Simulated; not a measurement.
**The vacancy V_O (site 1) in SnP2O7 (P-1) at charge −1**

Wanted: the geometry of V_O (site 1) at charge −1 in SnP2O7 (P-1), and the states that it brings. We take a cell of 80 host atoms with 1 O taken out.

Method: plane-wave PAW DFT, PBEsol; relaxation and single points of a defect supercell at fixed charge in a uniform background.

## 1. Set-up

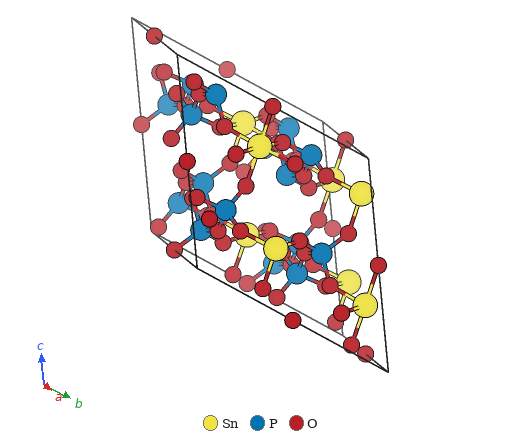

The starting structure, seen slightly off an axis (tin yellow, phosphorus blue, oxygen red). Bonds to atoms that aren't drawn are left out. Some periodic images of atoms are drawn too.

The cell holds 79 atoms: 8 Sn, 16 P and 55 O. Cell: a = 13.590 Å, b = 10.078 Å, c = 10.063 Å, α = 119.1°, β = 111.6°, γ = 89.7°. It derives from SnP2O7 (space group P-1). Nearest the centre at fractional (0.580, 0.556, 0.467): P20 at 1.53 Å, Sn1 at 2.04 Å, O67 at 2.48 Å, O71 at 2.53 Å, O79 at 2.54 Å, O44 at 2.82 Å, O25 at 2.87 Å, O52 at 2.88 Å. The cell carries charge −1.

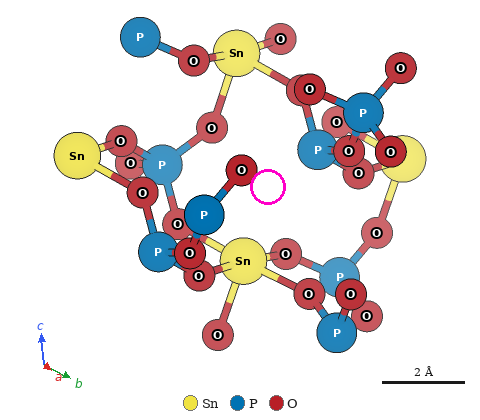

The atoms within 5 Å of the centre. A ring marks the centre wherever it is empty.

The host's dielectric constants go in as inputs: (2.80, 2.77, 2.75) for the electrons alone, principal values (6.08, 6.10, 6.49) with the ions, from a response run on this crystal (DFPT, PBEsol) at that run's own cell.

The cell's shortest repeat is 10.1 Å.

Spin is on, and the cell's moment is fixed at 1 μB.

## 2. Geometry, PBEsol

Each atom starts 0.05 Å or so off its site in a random direction. Forces are taken at one point at (¼, ¼, ¼). The cell holds 1 electron more than the neutral one, with a uniform background that keeps it neutral on the whole. The electron count is odd, so at least one spin is unpaired; this run locks the moment at 1 μB.

The input, qm1_M1.relax/input.yaml:

```yaml
crystal:
  lattice:
    - [-4.79405596, 9.90479183, 7.97434324]
    - [5.1340544, -3.74162659, 7.82332992]
    - [5.06851155, 3.70418079, -7.86518711]
  atoms:
    - { symbol: Sn, position: [0.47326112, 0.48770827, 0.22837775] }
    - { symbol: Sn, position: [0.47326112, 0.98770827, 0.72837775] }
    - { symbol: Sn, position: [0.97326112, 0.48770827, 0.72837775] }
    - { symbol: Sn, position: [0.97326112, 0.98770827, 0.22837775] }
    - { symbol: Sn, position: [0.02673888, 0.01229173, 0.77162225] }
    - { symbol: Sn, position: [0.02673888, 0.51229173, 0.27162225] }
    - { symbol: Sn, position: [0.52673888, 0.01229173, 0.27162225] }
    - { symbol: Sn, position: [0.52673888, 0.51229173, 0.77162225] }
    - { symbol: P, position: [0.1388048, 0.20587547, 0.18276217] }
    - { symbol: P, position: [0.1388048, 0.70587547, 0.68276217] }
    - { symbol: P, position: [0.6388048, 0.20587547, 0.68276217] }
    - { symbol: P, position: [0.6388048, 0.70587547, 0.18276217] }
    - { symbol: P, position: [0.38167676, 0.29539679, 0.36116541] }
    - { symbol: P, position: [0.38167676, 0.79539679, 0.86116541] }
    - { symbol: P, position: [0.88167676, 0.29539679, 0.86116541] }
    - { symbol: P, position: [0.88167676, 0.79539679, 0.36116541] }
    - { symbol: P, position: [0.11832324, 0.20460321, 0.63883459] }
    - { symbol: P, position: [0.11832324, 0.70460321, 0.13883459] }
    - { symbol: P, position: [0.61832324, 0.20460321, 0.13883459] }
    - { symbol: P, position: [0.61832324, 0.70460321, 0.63883459] }
    - { symbol: P, position: [0.3611952, 0.29412453, 0.81723783] }
    - { symbol: P, position: [0.3611952, 0.79412453, 0.31723783] }
    - { symbol: P, position: [0.8611952, 0.29412453, 0.31723783] }
    - { symbol: P, position: [0.8611952, 0.79412453, 0.81723783] }
    - { symbol: O, position: [0.38244246, 0.32553944, 0.2267185] }
    - { symbol: O, position: [0.38244246, 0.82553944, 0.7267185] }
    - { symbol: O, position: [0.88244246, 0.32553944, 0.7267185] }
    - { symbol: O, position: [0.88244246, 0.82553944, 0.2267185] }
    - { symbol: O, position: [0.36769669, 0.41585499, 0.98953469] }
    - { symbol: O, position: [0.36769669, 0.91585499, 0.48953469] }
    - { symbol: O, position: [0.86769669, 0.41585499, 0.48953469] }
    - { symbol: O, position: [0.86769669, 0.91585499, 0.98953469] }
    - { symbol: O, position: [0.43911721, 0.16736697, 0.36824172] }
    - { symbol: O, position: [0.43911721, 0.66736697, 0.86824172] }
    - { symbol: O, position: [0.93911721, 0.16736697, 0.86824172] }
    - { symbol: O, position: [0.93911721, 0.66736697, 0.36824172] }
    - { symbol: O, position: [0.25897845, 0.23072713, 0.31210737] }
    - { symbol: O, position: [0.25897845, 0.73072713, 0.81210737] }
    - { symbol: O, position: [0.75897845, 0.23072713, 0.81210737] }
    - { symbol: O, position: [0.75897845, 0.73072713, 0.31210737] }
    - { symbol: O, position: [0.06917027, 0.15175757, 0.2422169] }
    - { symbol: O, position: [0.06917027, 0.65175757, 0.7422169] }
    - { symbol: O, position: [0.56917027, 0.15175757, 0.7422169] }
    - { symbol: O, position: [0.56917027, 0.65175757, 0.2422169] }
    - { symbol: O, position: [0.1225848, 0.36178718, 0.19702219] }
    - { symbol: O, position: [0.1225848, 0.86178718, 0.69702219] }
    - { symbol: O, position: [0.6225848, 0.36178718, 0.69702219] }
    - { symbol: O, position: [0.6225848, 0.86178718, 0.19702219] }
    - { symbol: O, position: [0.08003706, 0.05585704, 0.46661837] }
    - { symbol: O, position: [0.08003706, 0.55585704, 0.96661837] }
    - { symbol: O, position: [0.58003706, 0.05585704, 0.96661837] }
    - { symbol: O, position: [0.41996294, 0.44414296, 0.53338163] }
    - { symbol: O, position: [0.41996294, 0.94414296, 0.03338163] }
    - { symbol: O, position: [0.91996294, 0.44414296, 0.03338163] }
    - { symbol: O, position: [0.91996294, 0.94414296, 0.53338163] }
    - { symbol: O, position: [0.3774152, 0.13821282, 0.80297781] }
    - { symbol: O, position: [0.3774152, 0.63821282, 0.30297781] }
    - { symbol: O, position: [0.8774152, 0.13821282, 0.30297781] }
    - { symbol: O, position: [0.8774152, 0.63821282, 0.80297781] }
    - { symbol: O, position: [0.43082973, 0.34824243, 0.7577831] }
    - { symbol: O, position: [0.43082973, 0.84824243, 0.2577831] }
    - { symbol: O, position: [0.93082973, 0.34824243, 0.2577831] }
    - { symbol: O, position: [0.93082973, 0.84824243, 0.7577831] }
    - { symbol: O, position: [0.24102155, 0.26927287, 0.68789263] }
    - { symbol: O, position: [0.24102155, 0.76927287, 0.18789263] }
    - { symbol: O, position: [0.74102155, 0.26927287, 0.18789263] }
    - { symbol: O, position: [0.74102155, 0.76927287, 0.68789263] }
    - { symbol: O, position: [0.06088279, 0.33263303, 0.63175828] }
    - { symbol: O, position: [0.06088279, 0.83263303, 0.13175828] }
    - { symbol: O, position: [0.56088279, 0.33263303, 0.13175828] }
    - { symbol: O, position: [0.56088279, 0.83263303, 0.63175828] }
    - { symbol: O, position: [0.13230331, 0.08414501, 0.01046531] }
    - { symbol: O, position: [0.13230331, 0.58414501, 0.51046531] }
    - { symbol: O, position: [0.63230331, 0.08414501, 0.51046531] }
    - { symbol: O, position: [0.63230331, 0.58414501, 0.01046531] }
    - { symbol: O, position: [0.11755754, 0.17446056, 0.7732815] }
    - { symbol: O, position: [0.11755754, 0.67446056, 0.2732815] }
    - { symbol: O, position: [0.61755754, 0.17446056, 0.2732815] }
    - { symbol: O, position: [0.61755754, 0.67446056, 0.7732815] }
  host:
    repeats: [1, 1, 1]
    atoms:
      - { symbol: Sn, position: [0.47326112, 0.48770827, 0.22837775] }
      - { symbol: Sn, position: [0.47326112, 0.98770827, 0.72837775] }
      # ... 78 more atoms of the perfect host
total_charge: -1
basis:
  ecutwfc: 420
  xc_grid: 2
hamiltonian:
  xc: pbesol
kpoints:
  mp_grid: { grid: [1, 1, 1], shift: [0.25, 0.25, 0.25] }
magnetization:
  spin_polarized: true
  initial_magnetization: 1
  spin_locking: { lock_magnetization: hard }
scf:
  occupations: { method: fixed }
  max_iter: 60
output:
  forces: true
  charged_corrections:
    epsilon: [2.8, 2.77, 2.75]
    static_epsilon: [[6.3, 0.2, -0.02], [0.2, 6.28, -0.03], [-0.02, -0.03, 6.1]]
    defect_position: [0.580037, 0.555857, 0.466618]
relax:
  f_tol: 0.02
  max_steps: 80
  random_displacement: { amplitude: 0.05, seed: 750 }
checkpoint:
  write: "../qm1_M1.relax.run"
  compress: false
  write_wavefunctions: true
  write_every: 100000
```

Started as:

```
dft run input.yaml --threads 4 --pin off --max-ram 15073MiB --backend cpu --events-out ev --progress --plain --runs-dir out
```

Numbers of over 12 decimals in the logs are rounded to 6 here.

Log:

```text
[... repeated set-up lines and file paths are left out, and long positions are rounded to six places ...]
Engine: dft, aarch64-unknown-linux-gnu
Pseudopotentials: kind: paw
Pseudopotential: Sn, paw, valence charge 14, recommended cutoff 420 eV (normal), Sn.paw
Pseudopotential: P, paw, valence charge 5, recommended cutoff 420 eV (normal), P.paw
Pseudopotential: O, paw, valence charge 6, recommended cutoff 420 eV (normal), O.paw
Functional definition: PBEsol
  exchange = pbesol_x
  correlation = pbesol_c
Crystal: 79 atoms, lattice volume = 1093.435 Å³
Basis set: ecut = 420 eV, 21345 PW (Γ), exchange–correlation on 192×144×144 points (8 copies of the dense FFT grid, shifted against one another)
Bands: 341, of which v1, the nominal top of the filled ones, is band 262 counted from 1 (261 counted from 0)
Symmetry: 1 space group operations
k-points: 1
Non-local potential: Sn, projectors of the file, l = 0: 2, l = 1: 2, l = 2: 2, l = 3: 2
Non-local potential: P, projectors of the file, l = 0: 2, l = 1: 2, l = 2: 2
Non-local potential: O, projectors of the file, l = 0: 2, l = 1: 2, l = 2: 1
PAW form: soft (Blöchl's): semilocal exchange-correlation on the pseudo side does not see the compensation charge
PAW frozen core: Sn, regenerated for the run's functional, and the local potential with it (the file was generated under x = pbe(κ = 0.804, μ = 0.219515), c = pbe(β = 0.066725))
PAW frozen core: P, regenerated for the run's functional, and the local potential with it (the file was generated under x = pbe(κ = 0.804, μ = 0.219515), c = pbe(β = 0.066725))
PAW frozen core: O, regenerated for the run's functional, and the local potential with it (the file was generated under x = pbe(κ = 0.804, μ = 0.219515), c = pbe(β = 0.066725))
PAW one-centre angular grid: Sn, 590 points (default); XC on 64 Gauss nodes
PAW one-centre angular grid: P, 110 points (default); XC on 64 Gauss nodes
PAW one-centre angular grid: O, 110 points (default); XC on 64 Gauss nodes
Initial density: superposition of atomic densities (chi_scale 0.1, normalization cell, long waves kept (reshape's long-wave potential 0.31 eV rms))
Starting moments: Σ|m| = 1 μB on 79 of 79 sites
Initial wavefunctions: pseudopotential atomic-orbital guess
Functional: x = pbesol(κ = 0.804, μ = 0.123457), c = pbesol(β = 0.046)
SCF iter   1: F=—  HF=-90327.592583 eV  |F-HF|=—  |Δ(HF+E_count)|=         —  Δρ=4.98e-2 (↑4.96e-2 ↓4.98e-2)  dr2=9.56e1  dr2_m=1.10e-1  M=1.000 μB ∫|m|=1.086 μB  β_m=0.30  ethr=3.10e-3  ⟨swp⟩=5.0  Hψ=2408  notcnv=0  defer=146
preconditioner: auto → Resta (q_TF=auto, 2.413 Å⁻¹)  ε∞=2.8  [insulator: Δε(μ)=1.310 eV  Ē_g=19.076 eV  n_scr=266 (ndim 8)  ℏωp=25.7 eV  f_vac=0.146  ε∞_Penn≈2.8]
spin=Collinear: Resta preconditioning applied to the charge; magnetization (m = ρ↑ − ρ↓) channel mixes plain (no charge-response kernel on spin).
SCF iter   2: F=—  HF=-90306.218581 eV  |F-HF|=—  |Δ(HF+E_count)|=    2.14e1  Δρ=2.73e-2 (↑2.71e-2 ↓2.73e-2)  dr2=2.60e1  dr2_m=5.56e-2  M=1.000 μB ∫|m|=1.080 μB  β_m=0.44  ethr=3.10e-3  ⟨swp⟩=3.0  Hψ=1163  notcnv=0  defer=148
SCF iter   3: F=—  HF=-90299.638483 eV  |F-HF|=—  |Δ(HF+E_count)|=    6.58e0  Δρ=1.03e-2 (↑1.01e-2 ↓1.03e-2)  dr2=2.37e0  dr2_m=4.89e-3  M=1.000 μB ∫|m|=1.085 μB  β_m=0.62  ethr=3.10e-3  ⟨swp⟩=3.5  Hψ=1088  notcnv=0  defer=150
SCF iter   4: F=—  HF=-90299.214274 eV  |F-HF|=—  |Δ(HF+E_count)|=   4.24e-1  Δρ=1.50e-3 (↑1.48e-3 ↓1.50e-3)  dr2=9.40e-2  dr2_m=2.77e-4  M=1.000 μB ∫|m|=1.100 μB  β_m=0.67  ethr=4.53e-4  ⟨swp⟩=4.0  Hψ=1286  notcnv=0  defer=155
SCF iter   5: F=—  HF=-90299.248408 eV  |F-HF|=—  |Δ(HF+E_count)|=   3.41e-2  Δρ=7.08e-4 (↑7.08e-4 ↓6.96e-4)  dr2=2.00e-2  dr2_m=1.56e-5  M=1.000 μB ∫|m|=1.103 μB  β_m=0.69  ethr=1.80e-5  ⟨swp⟩=3.0  Hψ=882  notcnv=0  defer=155
SCF iter   6: F=—  HF=-90299.257741 eV  |F-HF|=—  |Δ(HF+E_count)|=   9.33e-3  Δρ=3.70e-4 (↑3.67e-4 ↓3.70e-4)  dr2=5.44e-3  dr2_m=3.10e-6  M=1.000 μB ∫|m|=1.104 μB  β_m=0.70  ethr=3.83e-6  ⟨swp⟩=3.0  Hψ=962  notcnv=0  defer=155
SCF iter   7: F=—  HF=-90299.261293 eV  |F-HF|=—  |Δ(HF+E_count)|=   3.55e-3  Δρ=9.00e-5 (↑9.00e-5 ↓8.92e-5)  dr2=4.54e-4  dr2_m=1.52e-6  M=1.000 μB ∫|m|=1.104 μB  β_m=0.74  ethr=1.04e-6  ⟨swp⟩=2.5  Hψ=1028  notcnv=0  defer=155
SCF iter   8: F=—  HF=-90299.262006 eV  |F-HF|=—  |Δ(HF+E_count)|=   7.14e-4  Δρ=4.68e-5 (↑4.68e-5 ↓4.68e-5)  dr2=9.43e-5  dr2_m=2.30e-7  M=1.000 μB ∫|m|=1.104 μB  β_m=0.71  ethr=8.67e-8  ⟨swp⟩=3.0  Hψ=1118  notcnv=0  defer=155
SCF iter   9: F=-90299.262112 eV  HF=-90299.262095 eV  |F-HF|=1.66e-5  |Δ(HF+E_count)|=   8.86e-5  Δρ=1.52e-5 (↑1.52e-5 ↓1.52e-5)  dr2=9.89e-6  dr2_m=5.10e-9  M=1.000 μB ∫|m|=1.104 μB  ethr=1.91e-9  ⟨swp⟩=3.5  Hψ=2433  notcnv=0
SCF 1 converged in 9 iterations: F = -90299.262112 eV  dr2 = 9.89e-6
  greatest PAW one-centre occupation: 0.997 electrons in one spin orbital (limit 2), on the Sn atom at site 0 (counted from 0), in its partial waves of l = 2
relax step   1: F+E_penalty+E_count = -90299.26211167 eV  Δ(F+E_penalty+E_count) = +0.000e0 eV  max|allowed force component| = 5.697e0 eV/Å  Δτ_max = 0.0000 Å  (9 SCF iters, dr2 threshold 1.00e-5 eV, accepted)
[...]
relax step   8: F+E_penalty+E_count = -90303.09928496 eV  Δ(F+E_penalty+E_count) = -4.574e-3 eV  max|allowed force component| = 1.018e-1 eV/Å  Δτ_max = 0.0335 Å  (6 SCF iters, dr2 threshold 5.06e-6 eV, accepted)
relax step   9: F+E_penalty+E_count = -90303.09076685 eV  Δ(F+E_penalty+E_count) = +8.518e-3 eV  max|allowed force component| = 1.228e-1 eV/Å  Δτ_max = 0.0976 Å  (7 SCF iters, dr2 threshold 1.83e-6 eV, rejected (line search))
relax step  10: F+E_penalty+E_count = -90303.07270132 eV  Δ(F+E_penalty+E_count) = +2.658e-2 eV  max|allowed force component| = 5.110e-1 eV/Å  Δτ_max = 0.0488 Å  (9 SCF iters, rejected (line search))
relax step  11: F+E_penalty+E_count = -90303.10189064 eV  Δ(F+E_penalty+E_count) = -2.606e-3 eV  max|allowed force component| = 2.091e-2 eV/Å  Δτ_max = 0.0233 Å  (9 SCF iters, accepted)
relax step  12: F+E_penalty+E_count = -90303.10187332 eV  Δ(F+E_penalty+E_count) = +1.732e-5 eV  max|allowed force component| = 3.377e-2 eV/Å  Δτ_max = 0.0033 Å  (6 SCF iters, rejected (line search))
[...]
relax step  13: F+E_penalty+E_count = -90303.10205351 eV  Δ(F+E_penalty+E_count) = -1.629e-4 eV  max|allowed force component| = 9.270e-3 eV/Å  Δτ_max = 0.0016 Å  (6 SCF iters, accepted)
NSCF: frozen V_eff on 1 k-points
the band table was solved once a step of the walk had ended and its energy, with any forces and stress, was formed, with the checks that follow a solve (3306 applications of the Hamiltonian). They found nothing against the state; [...]
SCF converged after 6 iterations
Stability checked in part: among states of this total moment the steps that led to this state did not find it unstable. No probe was made; neither looks for a lower state of another moment (fixed_total_moment; see scf.lower_state_search)
Magnetization: 1.0000 μB (262.0000 up, 261.0000 down)
Absolute magnetization: 1.0588 μB (∫|ρ↑−ρ↓|, with the PAW one-centre terms)
Spin contamination: 0.0010 ħ² per cell (⟨S²⟩ above its minimum at these occupations)
Per-site moments (μB) at R_I (Å): [(0.144275, 0.881570), (0.00244188, 0.834711), (-7.209157060144383e-6, 0.835260), [... 76 left out ...]
Free energy (F): -90303.102054 eV
Harris-Foulkes:  -90303.102054 eV  (|F-HF|=2.27e-9)
Internal energy: -90303.102054 eV  (E = F + TS)
E sigma→0 (E₀):  -90303.102054 eV
Fermi energy:    6.171544 (↑ 6.171544, ↓ 3.965525) eV
--- Per-component energies (eV) ---
  E_band       = -3126.515576
  E_kinetic    = 12503.960349
  E_local      = -40859.934502  (includes V_loc(G=0)·N_el)
  E_nonlocal   = 2941.244884
  E_hartree    = 17149.225097
  E_xc         = -8021.001676
  E_vxc        = -6899.802258  (∫ρ·V_xc dr)
  E_paw        = -49894.011616  (= ΣΔE_a)
  E_vpaw       = -5110.577467  (= ΣTr[D̂ρ^β])
  E_aug_tail   = 0.137720  (compensation charges beyond the density's cutoff)
  E_ewald      = -24127.679399
  E_core_change = 4.957090  (= ΣΔE_core)
  E_smearing   = -0.000000  (= −TS)
  E_closure    = 0.000000  (closes the sum)
  E_deformation_potential = -11.771485  (in the stress; not in F)
  Σ components = -90303.102054   (vs F -90303.102054, Δ=0.00e0)
--- Forces (eV/Å), atoms counted from 1 ---
  atom   1  Sn     0.00066342    -0.00082161     0.00101837
  atom   2  Sn     0.00133076    -0.00160686     0.00066254
  [... 17 atoms left out ...]
  atom  20  P      0.00294572    -0.00123986     0.00120361
  [... 4 atoms left out ...]
  atom  25  O     -0.00037882    -0.00032644     0.00578412
  [... 18 atoms left out ...]
  atom  44  O     -0.00374736     0.00287296    -0.00072504
  [... 7 atoms left out ...]
  atom  52  O     -0.00069126    -0.00119300     0.00047833
  [... 4 atoms left out ...]
  atom  57  O     -0.00053287    -0.00063114     0.00396130
  [... 9 atoms left out ...]
  atom  67  O      0.00007897     0.00310631     0.00121473
  [... 2 atoms left out ...]
  atom  70  O      0.00510957    -0.00239964    -0.00410246
  atom  71  O     -0.00431871     0.00201893     0.00018195
  [... 7 atoms left out ...]
  atom  79  O     -0.00313258    -0.00158446     0.00171444
  max |Σ_I F_I| component: 4.04e-5 eV/Å
--- Charged-cell corrections in eV (Makov–Payne, q = -1.000 e, ε = [[6.300, 0.200, -0.020], [0.200, 6.280, -0.030], [-0.020, -0.030, 6.100]]) ---
  F (periodic)     = -90303.102054  (uncorrected; the corrections below are reported, never added to it)
  E_corr1          = +0.313236  (monopole, q²α_M/2ε̄L, of the cell on which ε is isotropic)
  F Makov-Payne    = -90302.788817  (F + E_corr1; no measured alignment; for a localised charge, not one spread in a band: unchecked)
  no potential alignment in this run, which stands beside a crystal: run the host's input off dft write-host-input, and read the two finished runs by dft place-levels (neither reads a slab, a wire or a sheet, whose cell leaves a vacuum)
--- Band table (eV) ---
  k-point 0 ↑: bands = ["-18.1365", "-18.0901", "-18.0473", "-17.9892", [... 333 left out ...] "14.2236", "14.2789", "14.3166", "14.3435"]
  k-point 0 ↓: bands = ["-18.1362", "-18.0896", "-18.0446", "-17.9857", [... 333 left out ...] "14.2334", "14.2972", "14.3444", "14.3555"]
--- Relaxed structure (13 steps of the walk, 9 accepted, 0 SCFs on fresh bases) ---
  F+E_penalty+E_count = -90303.10205351 eV   max|allowed force component| = 9.270e-3 eV/Å
  atoms:
    - { symbol: Sn, position: [0.477048, 0.491209, 0.247799] }
    - { symbol: Sn, position: [0.474371, 0.986733, 0.727215] }
    [... 17 atoms left out ...]
    - { symbol: P, position: [0.611654, 0.691502, 0.618880] }
    [... 4 atoms left out ...]
    - { symbol: O, position: [0.372593, 0.299377, 0.213237] }
    [... 18 atoms left out ...]
    - { symbol: O, position: [0.568910, 0.654651, 0.235753] }
    [... 7 atoms left out ...]
    - { symbol: O, position: [0.423641, 0.437687, 0.526613] }
    [... 4 atoms left out ...]
    - { symbol: O, position: [0.361384, 0.638946, 0.295587] }
    [... 9 atoms left out ...]
    - { symbol: O, position: [0.740723, 0.769843, 0.683659] }
    [... 2 atoms left out ...]
    - { symbol: O, position: [0.564707, 0.327954, 0.121947] }
    - { symbol: O, position: [0.557882, 0.830103, 0.625199] }
    [... 7 atoms left out ...]
    - { symbol: O, position: [0.614988, 0.672558, 0.766321] }
```

The job ended after 7.7 min (4 threads of Arm Neoverse V2, shared host; peak memory 4 GiB).

[end of part 1 of 2]

[Logs are printed without paths, hosts, clocks, repeated set-up lines and the standing remarks that a program may print on its own settings, such as how far it seeks lower states.]

[Hosts, paths, dates, database ids (printed as entryN), source tags and the programs' standing remarks are cut or masked in the printed files.]

[A defect's name tells the site on which it was built; relaxed atoms can leave that site.]

[For some hosts the program warned that the k-mesh of the response run may be too coarse for force constants and the static dielectric constant; such warnings are not shown here.]
